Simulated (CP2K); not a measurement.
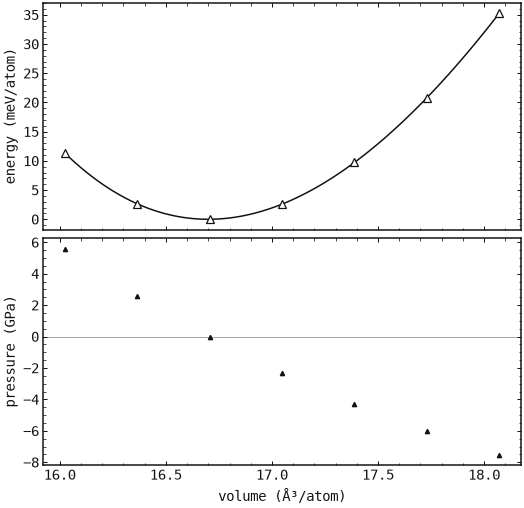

Plotted: energy and pressure against volume for Ag, space group Fm-3m (No. 225).

Cell as given: a = 2.889 Å, b = 2.889 Å, c = 2.889 Å, α = 60.00°, β = 60.00°, γ = 60.00°; 1 atom.

Computed with CP2K 2026.2: DFT in Gaussian orbitals with a plane-wave density, no spin polarisation; energies at scaled volumes of the given cell, shape and fractions fixed, counted from the fit's minimum, third-order Birch-Murnaghan fit. Level: PBEsol.

k mesh 11×11×11; occupations Fermi–Dirac; smearing width 0.05 eV; potentials GTH PBE with UZH TZVP basis; density cutoff 6123 eV; program settings ngrids 5, basis sets Ag TZVP-MOLOPT-PBE-GTH-q11, cutoff ry 450 Ry, rel cutoff ry 60 Ry.

**How stiff is the solid, and where is its volume at rest?**

A third-order Birch–Murnaghan fit gives V0 = 16.70 Å³/atom, B0 = 120 GPa and B′ = 5.9.

**Read off the course of the pressure.**

It falls from 5.60 GPa at volume 16.03 Å³/atom to −7.51 GPa at 18.07 Å³/atom, and changes sign near 16.70 Å³/atom.

The PBEsol equation of state behind this took 11 min (wall time) on one thread of Arm Neoverse V2. The host was shared with other jobs.
